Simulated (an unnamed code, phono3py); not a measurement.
## Heat carried by phonons in SiC (Moissanite 3C, F-43m)

Wanted: κ(T), lifetimes and mean free paths for SiC (Moissanite 3C).

Measurements to reproduce:
- thermal conductivity 360 W/m/K near room temperature (given in “Combining the AFLOW GIBBS and Elastic Libraries to efficiently and robustly screen thermo-mechanical properties of solids”, 2017, arXiv:1611.05714)

Main program and level: unnamed code; DFT LDA, scalar-relativistic, plane waves, PAW.

**1. The starting structure**

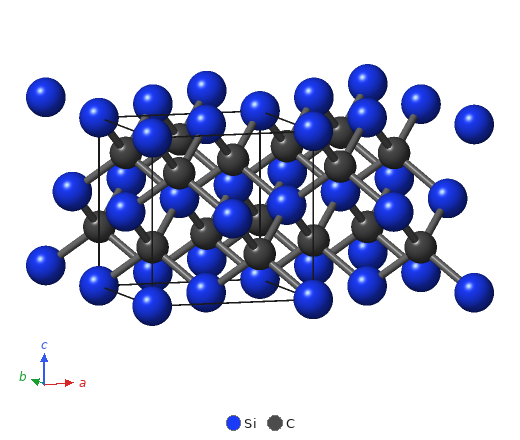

The cell as given, slightly off an axis (silicon blue, carbon dark grey). 2×2×1 cells are drawn. This picture shows the conventional cell, with its axes. Bonds to atoms that aren't drawn are left out. Some periodic images of atoms are drawn too.

**2. A first coarse run**

A cheap single point shows whether the cell is a metal or an insulator and how far it is from rest; that sets the k-mesh and the occupations of what follows.

The input, input.yaml:

```yaml
crystal:
  lattice:
    - [0.0, 2.179, 2.179]
    - [2.179, 0.0, 2.179]
    - [2.179, 2.179, 0.0]
  atoms:
    - { symbol: Si, position: [0.0, 0.0, 0.0] }
    - { symbol: C, position: [0.25, 0.25, 0.25] }
kpoints:
  mp_grid: { grid: [8, 8, 8] }
hamiltonian:
  xc: lda
scf:
  occupations: { method: gaussian, width: 0.1 }
output:
  forces: true
  stress: true
  eigenvalues: true
```

Launch:

```console
> dft run input.yaml --threads 16 --pin off --max-ram 30720MiB --backend cpu --events-out ev --progress --plain --runs-dir out
```

Numbers of over 12 decimals in the logs are rounded to 6 here.

What it wrote:

```text
Engine: dft, aarch64-unknown-linux-gnu
Pseudopotentials: kind: paw
Pseudopotential: Si, paw, valence charge 4, recommended cutoff 420 eV (normal), Si.paw
Pseudopotential: C, paw, valence charge 4, recommended cutoff 420 eV (normal), C.paw
Functional definition: SPW92
  exchange = slater_x
  correlation = pw_c
Crystal: 2 atoms, lattice volume = 20.692 Å³
Basis set: ecut = 420 eV, 411 PW (Γ)
Bands: 8, of which v1, the nominal top of the filled ones, is band 4 counted from 1 (3 counted from 0)
Symmetry: 24 space group operations
Space group: F-43m (ITA 216), of the structure as read, at distance tolerance 2.7e-5 Å
k-points: 29 of 512 (time reversal used)
Non-local potential: Si, projectors of the file, l = 0: 2, l = 1: 2, l = 2: 2
Non-local potential: C, projectors of the file, l = 0: 2, l = 1: 2, l = 2: 1
PAW form: soft (Blöchl's): semilocal exchange-correlation on the pseudo side does not see the compensation charge
PAW frozen core: Si, regenerated for the run's functional, and the local potential with it (the file was generated under x = pbe(κ = 0.804, μ = 0.219515), c = pbe(β = 0.066725))
PAW frozen core: C, regenerated for the run's functional, and the local potential with it (the file was generated under x = pbe(κ = 0.804, μ = 0.219515), c = pbe(β = 0.066725))
PAW one-centre angular grid: Si, 110 points (default); XC on 64 Gauss nodes
PAW one-centre angular grid: C, 110 points (default); XC on 64 Gauss nodes
Initial density: superposition of atomic densities (neutral atoms: chi_scale 0, normalization atom), corrected by the library's trained network
Initial wavefunctions: pseudopotential atomic-orbital guess
Functional: x = slater, c = lda
SCF iter   1: F=—  HF=-852.197405 eV  |F-HF|=—  |Δ(HF+E_count)|=         —  Δρ=7.61e-3  dr2=1.25e-2  ethr=1.77e-3  ⟨swp⟩=5.3  Hψ=1869  notcnv=0
preconditioner: auto → none  [insulator: Δε(μ)=1.242 eV  Ē_g=13.885 eV  σ=0.100 eV  W_gap=1.00  n_scr=0 (ndim 8)  ℏωp=23.1 eV  f_vac=0.000  D(μ)=0.00/eV (n_scr^D=0)  ε∞_Penn≈3.8]
SCF iter   2: F=—  HF=-852.194025 eV  |F-HF|=—  |Δ(HF+E_count)|=   3.38e-3  Δρ=3.54e-3  dr2=1.29e-3  ethr=1.56e-4  ⟨swp⟩=1.3  Hψ=485  notcnv=0
SCF iter   3: F=—  HF=-852.193678 eV  |F-HF|=—  |Δ(HF+E_count)|=   3.47e-4  Δρ=1.47e-3  dr2=1.77e-4  ethr=1.61e-5  ⟨swp⟩=2.6  Hψ=338  notcnv=0
SCF iter   4: F=—  HF=-852.193636 eV  |F-HF|=—  |Δ(HF+E_count)|=   4.27e-5  Δρ=2.49e-4  dr2=5.47e-6  ethr=2.21e-6  ⟨swp⟩=1.0  Hψ=232  notcnv=0
SCF iter   5: F=—  HF=-852.193636 eV  |F-HF|=—  |Δ(HF+E_count)|=   1.65e-7  Δρ=1.25e-5  dr2=1.39e-8  ethr=6.83e-8  ⟨swp⟩=1.7  Hψ=294  notcnv=0
SCF iter   6: F=-852.193636 eV  HF=-852.193636 eV  |F-HF|=5.81e-11  |Δ(HF+E_count)|=   4.84e-9  Δρ=1.58e-6  dr2=1.86e-10  ethr=1.73e-10  ⟨swp⟩=1.9  Hψ=751  notcnv=0
SCF 1 converged in 6 iterations: F = -852.193636 eV  dr2 = 1.86e-10
  greatest PAW one-centre occupation: 0.637 electrons in one spin orbital (limit 2), on the C atom at site 1 (counted from 0), in its partial waves of l = 0
SCF converged after 6 iterations
Free energy (F): -852.193636 eV
Harris-Foulkes:  -852.193636 eV  (|F-HF|=5.81e-11)
Internal energy: -852.193636 eV  (E = F + TS)
E sigma→0 (E₀):  -852.193636 eV
Fermi energy:    9.903087 eV
--- Per-component energies (eV) ---
  E_band       = 27.050033
  E_kinetic    = 135.709344
  E_local      = -106.266864  (includes V_loc(G=0)·N_el)
  E_nonlocal   = 53.906257
  E_hartree    = 31.776278
  E_xc         = -104.703463
  E_vxc        = -109.365152  (∫ρ·V_xc dr)
  E_paw        = -577.978583  (= ΣΔE_a)
  E_vpaw       = -10.486055  (= ΣTr[D̂ρ^β])
  E_aug_tail   = 0.000012  (compensation charges beyond the density's cutoff)
  E_ewald      = -284.783780
  E_core_change = 0.147163  (= ΣΔE_core)
  E_smearing   = -0.000000  (= −TS)
  E_closure    = 0.000000  (closes the sum)
  Σ components = -852.193636   (vs F -852.193636, Δ=0.00e0)
--- Forces (eV/Å), atoms counted from 1 ---
  atom   1  Si     0.00000000    -0.00000000     0.00000000
  atom   2  C     -0.00000000     0.00000000    -0.00000000
  max |Σ_I F_I| component: 1.85e-16 eV/Å
--- Stress (GPa, compression-positive) ---
       -4.426919       0.000000      -0.000000
        0.000000      -4.426919       0.000000
        0.000000       0.000000      -4.426919
  P = ⅓ Tr σ = -4.4269 GPa (-44.269 kbar)
--- Band table (eV; the first three rows and the last of 29) ---
  k-point 0: bands = ["-6.0742", "9.2450", "9.2450", "9.2450", "15.5117", "16.4434", "16.4434", "16.4434"]
  k-point 1: bands = ["-5.7685", "7.7748", "9.0432", "9.0432", "15.6891", "16.7930", "16.7930", "16.9950"]
  k-point 2: bands = ["-4.8730", "4.9736", "8.6367", "8.6367", "15.1792", "17.0484", "17.0484", "18.4876"]
  k-point 28: bands = ["-0.7285", "2.2095", "4.2273", "4.5363", "14.3832", "18.5740", "18.6079", "18.8651"]
```

The job ended after 0.28 s (16 threads of Arm Neoverse V2, shared host; peak memory 0.27 GiB; 1.2 s of CPU time).

Numbers from this step:

- pressure: -4.427 GPa
- gap on the k-mesh: 1.316 eV
- volume per atom: 10.35 Å³

The start is under -4.4 GPa at this level and looks like an insulator or semiconductor on this mesh.

**3. Finding the static equilibrium**

Phonons are second derivatives about a minimum, so cell and atoms are relaxed first, inside the symmetry of the start.

input.yaml, the sections that differ from step 2:

```yaml
kpoints:
  mp_grid: { grid: [10, 10, 10] }
scf:
  occupations: { method: gaussian, width: 0.02 }
relax:
  adjacent_minimum: "off"
  f_tol: 0.005
  max_steps: 80
  cell: { stress_tol: 0.05 }
# crystal, hamiltonian, output: as in step 2
```

What it wrote:

```text
[...]
Crystal: 2 atoms, lattice volume = 20.692 Å³
Basis set: ecut = 420 eV, 411 PW (Γ)
Bands: 8, of which v1, the nominal top of the filled ones, is band 4 counted from 1 (3 counted from 0)
Symmetry: 24 space group operations
[...]
k-points: 47 of 1000 (time reversal used)
[...]
SCF iter   1: F=—  HF=-852.198614 eV  |F-HF|=—  |Δ(HF+E_count)|=         —  Δρ=7.66e-3  dr2=1.27e-2  ethr=1.77e-3  ⟨swp⟩=6.2  Hψ=3178  notcnv=0
[...]
SCF iter   6: F=-852.194827 eV  HF=-852.194827 eV  |F-HF|=6.22e-11  |Δ(HF+E_count)|=   5.05e-9  Δρ=1.63e-6  dr2=2.04e-10  ethr=1.42e-10  ⟨swp⟩=1.8  Hψ=1211  notcnv=0
SCF 1 converged in 6 iterations: F = -852.194827 eV  dr2 = 2.04e-10
[...]
relax step   1: F+E_penalty+E_count = -852.19482739 eV  Δ(F+E_penalty+E_count) = +0.000e0 eV  max|allowed force component| = 4.811e-16 eV/Å  Δτ_max = 0.0000 Å  P = -4.424 GPa  Ω = 20.692 Å³  (6 SCF iters, dr2 threshold 1.00e-7 eV, accepted)
Crystal: 2 atoms, lattice volume = 20.474 Å³
[...]
iter 1 solved again at ethr=2.46e-5 eV; its pass at ethr=3.10e-3 eV (dr2=1.97e-3 eV) is discarded
[...]
SCF iter   4: F=-852.199807 eV  HF=-852.199807 eV  |F-HF|=6.32e-9  |Δ(HF+E_count)|=   2.84e-6  Δρ=2.28e-5  dr2=6.05e-8  ethr=2.50e-9  ⟨swp⟩=3.2  Hψ=1589  notcnv=0
SCF 2 converged in 4 iterations: F = -852.199807 eV  dr2 = 6.05e-8
[...]
relax step   2: F+E_penalty+E_count = -852.19980703 eV  Δ(F+E_penalty+E_count) = -4.980e-3 eV  max|allowed force component| = 1.712e-16 eV/Å  Δτ_max = 0.0000 Å  P = -2.093 GPa  Ω = 20.474 Å³  energy of the carried Pulay correction = +5.403e-4 eV  (4 SCF iters, dr2 threshold 2.00e-7 eV, accepted)
Crystal: 2 atoms, lattice volume = 20.283 Å³
[...]
SCF iter   4: F=-852.201512 eV  HF=-852.201512 eV  |F-HF|=4.74e-9  |Δ(HF+E_count)|=   2.28e-6  Δρ=2.12e-5  dr2=5.19e-8  ethr=2.50e-9  ⟨swp⟩=3.1  Hψ=1538  notcnv=0
SCF 3 converged in 4 iterations: F = -852.201512 eV  dr2 = 5.19e-8
[...]
relax step   3: F+E_penalty+E_count = -852.20151202 eV  Δ(F+E_penalty+E_count) = -1.705e-3 eV  max|allowed force component| = 1.573e-16 eV/Å  Δτ_max = 0.0000 Å  P = +0.060 GPa  Ω = 20.283 Å³  energy of the carried Pulay correction = +1.021e-3 eV  (4 SCF iters, dr2 threshold 2.00e-7 eV, accepted)
[...]
relax step   4: F+E_penalty+E_count = -852.20149978 eV  Δ(F+E_penalty+E_count) = +1.224e-5 eV  max|allowed force component| = 1.850e-16 eV/Å  Δτ_max = 0.0000 Å  P = +0.000 GPa  Ω = 20.288 Å³  energy of the carried Pulay correction = +1.007e-3 eV  (3 SCF iters, dr2 threshold 8.87e-9 eV, accepted)
[...]
relax step   5: F+E_penalty+E_count = -852.20053160 eV  Δ(F+E_penalty+E_count) = +9.682e-4 eV  max|allowed force component| = 1.295e-16 eV/Å  Δτ_max = 0.0000 Å  P = -0.077 GPa  Ω = 20.288 Å³  stress off target by 7.74e-2 GPa  SCF on the basis re-selected at this cell (its energy is not comparable with the rows above)  (5 SCF iters)
[...]
relax step   6: F+E_penalty+E_count = -852.20055029 eV  Δ(F+E_penalty+E_count) = -1.869e-5 eV  max|allowed force component| = 1.619e-16 eV/Å  Δτ_max = 0.0000 Å  P = +0.000 GPa  Ω = 20.281 Å³  energy of the carried Pulay correction = +1.705e-5 eV  (3 SCF iters, dr2 threshold 1.50e-8 eV, accepted)
[...]
SCF iter   3: F=-852.200550 eV  HF=-852.200550 eV  |F-HF|=5.68e-13  |Δ(HF+E_count)|=  4.26e-10  Δρ=2.26e-7  dr2=5.90e-12  ethr=1.00e-12  ⟨swp⟩=4.0  Hψ=1682  notcnv=0
SCF 7 converged in 3 iterations: F = -852.200550 eV  dr2 = 5.90e-12
relax step   7: F+E_penalty+E_count = -852.20055029 eV  Δ(F+E_penalty+E_count) = -7.481e-10 eV  max|allowed force component| = 1.527e-16 eV/Å  Δτ_max = 0.0000 Å  P = +0.000 GPa  Ω = 20.281 Å³  stress off target by 2.15e-4 GPa  SCF on the basis re-selected at this cell (its energy is not comparable with the rows above)  (3 SCF iters)
basis re-selected at this cell: Δ(F+E_penalty+E_count) = -7.481e-10 eV, ΔP = +0.000 GPa vs the last step (what re-selecting the basis moved, of the pressure what is left beyond the Pulay correction that the steps carried, after the strain that the cell walked since its last selection, with what the two solves' SCF thresholds leave and, on support functions, any second-order correction that the steps lacked; it is no  [...]
SCF converged after 3 iterations
Free energy (F): -852.200550 eV
[...]
Internal energy: -852.200550 eV  (E = F + TS)
E sigma→0 (E₀):  -852.200550 eV
Fermi energy:    10.147404 eV
[...]
--- Stress (GPa, compression-positive) ---
        0.000215       0.000000       0.000000
       -0.000000       0.000215       0.000000
       -0.000000       0.000000       0.000215
  P = ⅓ Tr σ = 0.0002 GPa (0.002 kbar)
--- Band table (eV; the first three rows and the last of 47) ---
[...]
--- Relaxed structure (5 steps of the walk, 5 accepted, 2 SCFs on fresh bases) ---
  F+E_penalty+E_count = -852.20055029 eV   max|allowed force component| = 1.527e-16 eV/Å   (the final SCF, on the basis selected at the relaxed cell)
  cell:  # Å, volume = 20.2812 Å³
    - [0, 2.164484, 2.164484]
    - [2.164484, 0, 2.164484]
    - [2.164484, 2.164484, 0]
  atoms:
    - { symbol: Si, position: [0, 0, 0] }
    - { symbol: C, position: [0.25, 0.25, 0.25] }
```

Run time: 1.5 s. Hardware: 16 threads; peak memory 0.33 GiB; 11 s of CPU time.

Relaxation path:

```
step  energy less that of the first step (eV)  largest force component (eV/Å)  pressure (GPa)  volume (Å³)
   1                                   0.0000                          0.0000           -4.42        20.69
   2                                  -0.0050                          0.0000           -2.09        20.47
   3                                  -0.0067                          0.0000            0.06        20.28
   4                                  -0.0067                          0.0000            0.00        20.29
  5*                                  -0.0057                          0.0000           -0.08        20.29
   6                                  -0.0057                          0.0000            0.00        20.28
  7*                                  -0.0057                          0.0000            0.00        20.28
```

Relaxation steps marked * repeat the geometry before them on a plane-wave basis chosen anew for their cell, so energy and pressure can jump there.

The run keeps the 24 symmetry operations that it works with, so distortions that break them were not tested.

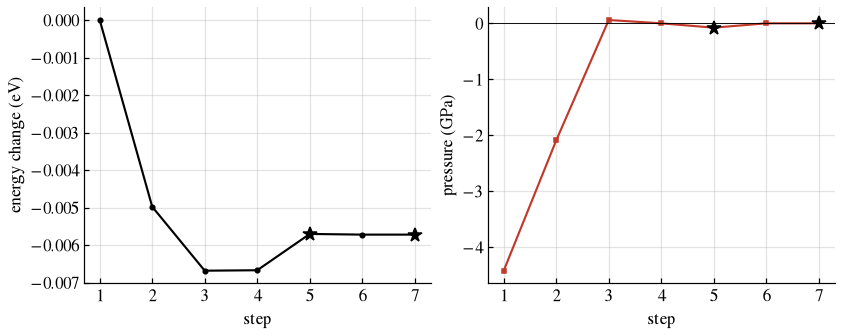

Energy and pressure along the relaxation. Stars mark steps on a basis chosen anew.

```csv
"conventional cell, symmetrised",before,after,change
a (Å),4.358,4.329,-0.7 %
b (Å),4.358,4.329,-0.7 %
c (Å),4.358,4.329,-0.7 %
volume (Å³/atom),10.35,10.14,-2.0 %
```

The relaxed structure:

```cif
data_structure
_symmetry_space_group_name_H-M 'P 1'
_symmetry_Int_Tables_number 1
_cell_length_a 3.0610
_cell_length_b 3.0610
_cell_length_c 3.0610
_cell_angle_alpha 60.000
_cell_angle_beta 60.000
_cell_angle_gamma 60.000
_cell_volume 20.28
loop_
_atom_site_label
_atom_site_type_symbol
_atom_site_fract_x
_atom_site_fract_y
_atom_site_fract_z
_atom_site_occupancy
Si1 Si 0.00000 0.00000 0.00000 1
C2 C 0.25000 0.25000 0.25000 1
```

This step gave:

```yaml
pressure: 2.15e-4 GPa
gap_on_the_k_mesh: 1.300 eV
volume_per_atom: 10.14 Å³
```

The relaxation ends with a pressure of 0.00 GPa.

**4. Tight relaxation**

The relaxation is repeated with tighter thresholds on force and stress, since phonons are sensitive to what is left; a change of mesh or smearing in the input moves the cell too.

The input, input.yaml:

```yaml
crystal:
  lattice:
    - [0.0, 2.1644841273, 2.1644841273]
    - [2.1644841273, 0.0, 2.1644841273]
    - [2.1644841273, 2.1644841273, 0.0]
  atoms:
    - { symbol: Si, position: [0.0, 0.0, 0.0] }
    - { symbol: C, position: [0.25, 0.25, 0.25] }
kpoints:
  mp_grid: { grid: [12, 12, 12] }
hamiltonian:
  xc: lda
scf:
  occupations: { method: fixed }
output:
  forces: true
  stress: true
  eigenvalues: true
relax:
  adjacent_minimum: "off"
  f_tol: 0.001
  max_steps: 60
  cell: { stress_tol: 0.01 }
```

What it wrote:

```text
[...]
Crystal: 2 atoms, lattice volume = 20.281 Å³
Basis set: ecut = 420 eV, 411 PW (Γ)
Bands: 8, of which v1, the nominal top of the filled ones, is band 4 counted from 1 (3 counted from 0)
Symmetry: 24 space group operations
[...]
k-points: 72 of 1728 (time reversal used)
[...]
P = ⅓ Tr σ = 0.0016 GPa (0.016 kbar)
--- Band table (eV; the first three rows and the last of 72) ---
[...]
--- Relaxed structure (1 steps of the walk, 1 accepted, 1 SCFs on fresh bases) ---
[...]
cell:  # Å, volume = 20.2812 Å³
    - [0.0, 2.1644841273, 2.1644841273]
    - [2.1644841273, 0.0, 2.1644841273]
    - [2.1644841273, 2.1644841273, 0.0]
  atoms:
    - { symbol: Si, position: [0.0, 0.0, 0.0] }
    - { symbol: C, position: [0.25, 0.25, 0.25] }
[key lines of the parts left out:]
SCF converged after 4 iterations
Free energy (F): -852.200735 eV
Fermi energy:    9.497009 eV
```

Wall time 0.63 s (16 threads); peak memory 0.33 GiB.

Little changed from the start: no atom moved by 0.005 Å and no cell edge by 0.1 %.

This step gave:

```
pressure          : 0.001571 GPa
gap on the k-mesh : 1.301 eV
```

The residual pressure is 0.0016 GPa, small enough for phonons.

(Part 1 of 4 ends here.)

[Logs are printed without paths, hosts, clocks, repeated set-up lines and the standing remarks that a program may print on its own settings, such as how far it seeks lower states.]

[Hosts, paths, dates, database ids (printed as entryN), source tags and the programs' standing remarks are cut or masked in the printed files.]

[A step with changed settings may run another functional than the one named; its input shows which.]
